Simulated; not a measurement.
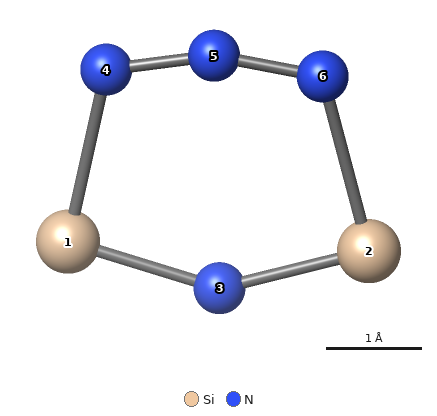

The structure as given in the input (ball-and-stick view, seen at a tilt; atoms are numbered from 1 in the order of the input).

## Geometry relaxation, with input and output: Si2N4

Si2N4, computed with RKS r2SCAN-D4/def2-SVP.

The geometry: GFN1-xTB start. Figures and captions count atoms from 1; the log counts them from 0 in places.

Input:
```yaml
crystal:
  periodic: [false, false, false]
  atoms:
    - {symbol: Si, position_ang: [-1.813700, 0.303150, -0.194450]}
    - {symbol: Si, position_ang: [0.655910, -1.730290, -0.065450]}
    - {symbol: N, position_ang: [-0.872720, -1.075140, -0.201360]}
    - {symbol: N, position_ang: [-0.251240, 1.515660, 0.099660]}
    - {symbol: N, position_ang: [0.758010, 0.933660, 0.172220]}
    - {symbol: N, position_ang: [1.523740, 0.052960, 0.189390]}
basis:
  gaussian: {orbitals: def2-SVP}
hamiltonian: {xc: r2scan, dispersion: d4}
scf: {omitted_lower_state_checks: [starts]}
output: {orbitals: {seedname: orbitals}}
relax: {f_tol: 0.02, max_steps: 100}
```

Run on 4 threads of Arm Neoverse V1, 23 GiB of memory available, shared host.

Launched with:
```bash
dft run in.yaml --threads 4 --pin off --events-out ev --progress --plain --max-ram 3916MiB
```

Log:
```
Functional definition: r2SCAN
  name "r2SCAN"
  cite "Furness, Kaplan, Ning, Perdew & Sun, J. Phys. Chem. Lett. 11, 8208 (2020) doi:10.1021/acs.jpclett.0c02405"
  cite "Furness, Kaplan, Ning, Perdew & Sun, J. Phys. Chem. Lett. 11, 9248 (2020) doi:10.1021/acs.jpclett.0c03077"
  parent r2scan
  parameter k0 = 0.174
  parameter k1 = 0.065
  parameter a1 = 4.9479
  exchange = r2scan_x(k0 = k0, k1 = k1, a1 = a1)
  correlation = r2scan_c
these checks for a lower state are left out or cut short: starts
1080 factors; their error is unknown
mean field evaluation 1: about -21686.1866 eV, gradient 7.7e1 eV
mean field evaluation 2: about -21608.8345 eV, gradient 1.5e2 eV
mean field evaluation 4: about -21697.4719 eV, gradient 2.4e1 eV
mean field evaluation 8: about -21699.1958 eV, gradient 1.2e0 eV
mean field evaluation 16: about -21699.1130 eV, gradient 2.3e-3 eV
mean field -21699.11301039 eV, -797.4276949449 hartree, gradient 3.8e-5 eV, S^2 0.000000; 0 other end points of the search recorded, 0 dependent functions left out
the calculation of the forces begins
reference -21699.11301873 eV, -797.4276952511 hartree; 28, 28 occupied and 64, 64 virtual orbitals, 1080 factors
relax step   1: F+E_penalty+E_count = -21699.17260632 eV  Δ(F+E_penalty+E_count) = +0.000e0 eV  max|allowed force component| = 1.616e0 eV/Å  Δτ_max = 0.0000 Å  (31 SCF iters, accepted)
these checks for a lower state are left out or cut short: starts, cluster_reference, orbital_swaps, neighbouring_geometries, increment
1080 factors; their error is unknown
mean field -21699.16531769 eV, -797.4296172024 hartree, gradient 1.3e-5 eV, S^2 0.000000; 0 other end points of the search recorded, 0 dependent functions left out
the calculation of the forces begins
reference -21699.16532598 eV, -797.4296175071 hartree; 28, 28 occupied and 64, 64 virtual orbitals, 1080 factors
relax step   2: F+E_penalty+E_count = -21699.22487288 eV  Δ(F+E_penalty+E_count) = -5.227e-2 eV  max|allowed force component| = 3.683e-1 eV/Å  Δτ_max = 0.0195 Å  (36 SCF iters, accepted)
these checks for a lower state are left out or cut short: starts, cluster_reference, orbital_swaps, neighbouring_geometries, increment
1080 factors; their error is unknown
mean field evaluation 32: about -21699.1791 eV, gradient 1.1e-3 eV
mean field -21699.17908153 eV, -797.4301230142 hartree, gradient 2.4e-5 eV, S^2 0.000000; 0 other end points of the search recorded, 0 dependent functions left out
the calculation of the forces begins
reference -21699.17908977 eV, -797.4301233170 hartree; 28, 28 occupied and 64, 64 virtual orbitals, 1080 factors
relax step   3: F+E_penalty+E_count = -21699.23861483 eV  Δ(F+E_penalty+E_count) = -1.374e-2 eV  max|allowed force component| = 2.567e-1 eV/Å  Δτ_max = 0.0198 Å  (34 SCF iters, accepted)
these checks for a lower state are left out or cut short: starts, cluster_reference, orbital_swaps, neighbouring_geometries, increment
1080 factors; their error is unknown
mean field -21699.18498999 eV, -797.4303401463 hartree, gradient 1.2e-5 eV, S^2 0.000000; 0 other end points of the search recorded, 0 dependent functions left out
the calculation of the forces begins
reference -21699.18499820 eV, -797.4303404480 hartree; 28, 28 occupied and 64, 64 virtual orbitals, 1080 factors
relax step   4: F+E_penalty+E_count = -21699.24451251 eV  Δ(F+E_penalty+E_count) = -5.898e-3 eV  max|allowed force component| = 1.180e-1 eV/Å  Δτ_max = 0.0187 Å  (33 SCF iters, accepted)
these checks for a lower state are left out or cut short: starts, cluster_reference, orbital_swaps, neighbouring_geometries, increment
1080 factors; their error is unknown
mean field -21699.18569064 eV, -797.4303658947 hartree, gradient 2.5e-5 eV, S^2 0.000000; 0 other end points of the search recorded, 0 dependent functions left out
the calculation of the forces begins
reference -21699.18569885 eV, -797.4303661963 hartree; 28, 28 occupied and 64, 64 virtual orbitals, 1080 factors
relax step   5: F+E_penalty+E_count = -21699.24518660 eV  Δ(F+E_penalty+E_count) = -6.741e-4 eV  max|allowed force component| = 9.123e-2 eV/Å  Δτ_max = 0.0088 Å  (35 SCF iters, accepted)
these checks for a lower state are left out or cut short: starts, cluster_reference, orbital_swaps, neighbouring_geometries, increment
1080 factors; their error is unknown
mean field -21699.18609060 eV, -797.4303805931 hartree, gradient 2.5e-5 eV, S^2 0.000000; 0 other end points of the search recorded, 0 dependent functions left out
the calculation of the forces begins
reference -21699.18609881 eV, -797.4303808947 hartree; 28, 28 occupied and 64, 64 virtual orbitals, 1080 factors
relax step   6: F+E_penalty+E_count = -21699.24559725 eV  Δ(F+E_penalty+E_count) = -4.106e-4 eV  max|allowed force component| = 1.060e-3 eV/Å  Δτ_max = 0.0036 Å  (36 SCF iters, accepted)
```

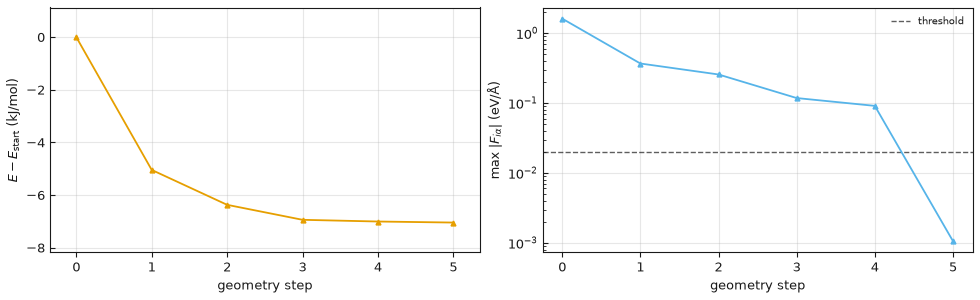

Progress of the relaxation, step by step (the first geometry is step 0 here and step 1 in the log).

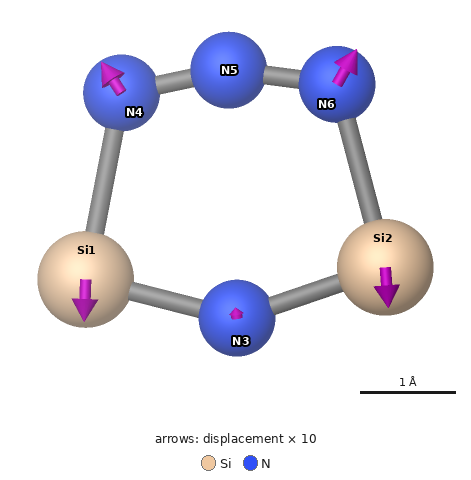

The starting structure with the displacements as pink arrows, magnified 10 times (ball-and-stick view, seen at a tilt). The two geometries are laid on each other by the best rigid fit. Si1 moves most after the best rigid fit: 0.045 Å. Largest moves by element: Si 0.045 Å, N 0.043 Å. Distances before and after: Si1–N4 1.999 → 2.073 Å, N4–N5 1.167 → 1.185 Å, Si1–N3 1.669 → 1.656 Å. Among the angles that change: Si1–N3–Si2 147.2° → 150.9°, N4–N5–N6 160.8° → 163.9°, Si2–N6–N5 112.7° → 110.0°. Over 5 geometry steps the energy falls by 7.04 kJ/mol. The largest force component goes from 1.6 to 0.0011 eV/Å. (Atoms are counted from 1 in the order of the input.)

```
these checks for a lower state are left out or cut short: starts
1080 factors; their error is unknown
mean field -21699.18609060 eV, -797.4303805931 hartree, gradient 2.6e-5 eV, S^2 0.000000; 0 other end points of the search recorded, 0 dependent functions left out
the calculation of the forces begins
reference -21699.18609881 eV, -797.4303808947 hartree; 28, 28 occupied and 64, 64 virtual orbitals, 1080 factors
Total energy: -21699.24560546 eV, -797.4325677236 hartree
Atom 0 at    -1.844341     0.270728    -0.201980 Å, force    -0.000848    -0.000598    -0.000230 eV/Å
Atom 1 at     0.630308    -1.764400    -0.073950 Å, force    -0.001060    -0.000323    -0.000045 eV/Å
Atom 2 at    -0.866634    -1.066216    -0.196949 Å, force     0.000671    -0.000263     0.000029 eV/Å
Atom 3 at    -0.246096     1.555330     0.102892 Å, force     0.000441     0.000161     0.000187 eV/Å
Atom 4 at     0.762473     0.938083     0.173292 Å, force     0.000847     0.000358     0.000144 eV/Å
Atom 5 at     1.564291     0.066475     0.196704 Å, force    -0.000051     0.000665    -0.000085 eV/Å
Dipole moment:    -0.044954    -0.055382    -0.010227 e Å
Checks for a lower state left out: starts
```

Trajectory as extended XYZ (Å, eV, eV/Å), 6 frames, from step=1 to step=6:
```
6
Properties=species:S:1:pos:R:3:forces:R:3 step=1 energy=-21699.17261
Si   -1.8137    0.3031   -0.1945   -0.2468  -0.4705  -0.0742
Si    0.6559   -1.7303   -0.0654   -0.4034  -0.3229  -0.0840
N    -0.8727   -1.0751   -0.2014    0.1982   0.2624   0.0564
N    -0.2512    1.5157    0.0997   -1.3859   1.3653  -0.0506
N     0.7580    0.9337    0.1722    0.2225   0.2552   0.0451
N     1.5237    0.0530    0.1894    1.6155  -1.0895   0.1073
6
Properties=species:S:1:pos:R:3:forces:R:3 step=2 energy=-21699.22487
Si   -1.8243    0.2946   -0.1970   -0.1301  -0.3683  -0.0490
Si    0.6496   -1.7404   -0.0687   -0.3321  -0.2008  -0.0600
N    -0.8710   -1.0720   -0.1990    0.1585   0.2002   0.0398
N    -0.2598    1.5310    0.0993    0.0230   0.3314   0.0318
N     0.7631    0.9389    0.1734   -0.0531  -0.0414  -0.0116
N     1.5424    0.0479    0.1921    0.3338   0.0790   0.0490
6
Properties=species:S:1:pos:R:3:forces:R:3 step=3 energy=-21699.23861
Si   -1.8343    0.2778   -0.2000   -0.0874  -0.0674  -0.0168
Si    0.6352   -1.7530   -0.0724   -0.0493  -0.0993  -0.0143
N    -0.8722   -1.0731   -0.1983    0.0989   0.1200   0.0225
N    -0.2539    1.5436    0.1008    0.1914   0.0967   0.0320
N     0.7708    0.9483    0.1752   -0.2111  -0.2567  -0.0477
N     1.5545    0.0564    0.1947    0.0576   0.2065   0.0243
6
Properties=species:S:1:pos:R:3:forces:R:3 step=4 energy=-21699.24451
Si   -1.8393    0.2725   -0.2015   -0.1180   0.0476  -0.0097
Si    0.6310   -1.7591   -0.0731    0.0698  -0.1067  -0.0014
N    -0.8637   -1.0626   -0.1963   -0.0452  -0.0557  -0.0102
N    -0.2491    1.5523    0.1027    0.0500  -0.0107   0.0042
N     0.7591    0.9339    0.1725    0.0632   0.0793   0.0144
N     1.5620    0.0630    0.1957   -0.0198   0.0462   0.0026
6
Properties=species:S:1:pos:R:3:forces:R:3 step=5 energy=-21699.24519
Si   -1.8479    0.2712   -0.2024    0.0912  -0.0676   0.0054
Si    0.6315   -1.7678   -0.0740   -0.0832   0.0763  -0.0038
N    -0.8670   -1.0667   -0.1971    0.0189   0.0248   0.0045
N    -0.2447    1.5568    0.1033   -0.0360   0.0038  -0.0042
N     0.7627    0.9384    0.1733   -0.0019  -0.0029  -0.0005
N     1.5654    0.0681    0.1969    0.0109  -0.0344  -0.0014
6
Properties=species:S:1:pos:R:3:forces:R:3 step=6 energy=-21699.24560
Si   -1.8443    0.2707   -0.2020   -0.0008  -0.0006  -0.0002
Si    0.6303   -1.7644   -0.0740   -0.0011  -0.0003   0.0000
N    -0.8666   -1.0662   -0.1969    0.0007  -0.0003   0.0000
N    -0.2461    1.5553    0.1029    0.0004   0.0002   0.0002
N     0.7625    0.9381    0.1733    0.0008   0.0004   0.0001
N     1.5643    0.0665    0.1967   -0.0001   0.0007  -0.0001
```

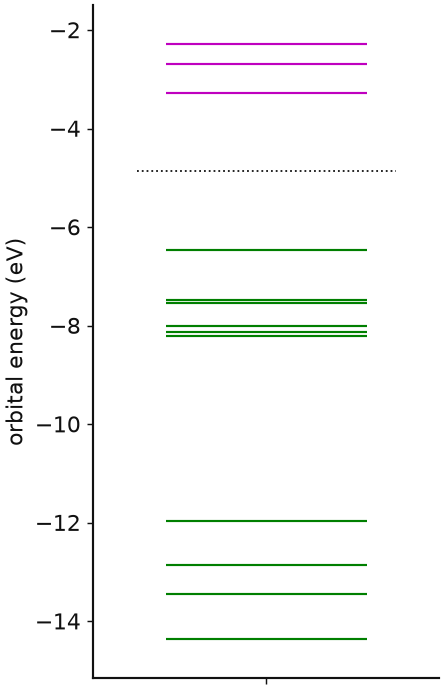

Orbital energies near the frontier; the dotted line parts filled from empty levels, and levels within 0.02 eV of each other stand side by side. Highest filled −6.46 eV, lowest empty −3.28 eV, 3.18 eV apart.

Key numbers:

| quantity | value |
| --- | --- |
| outcome | converged |
| total energy | −21699.2456 eV |
| mean-field energy | −21699.1861 eV |
| dispersion energy | −0.0595 eV |
| SCF solution under orbital rotations | stable |
| HOMO | −6.46 eV |
| LUMO | −3.28 eV |
| largest force (length of the vector) at the end | 0.001 eV/Å |
| dipole moment | 0.35 D |
| wall time | 14 s (CPU time 48 s) |
| peak memory | 0.16 GiB |
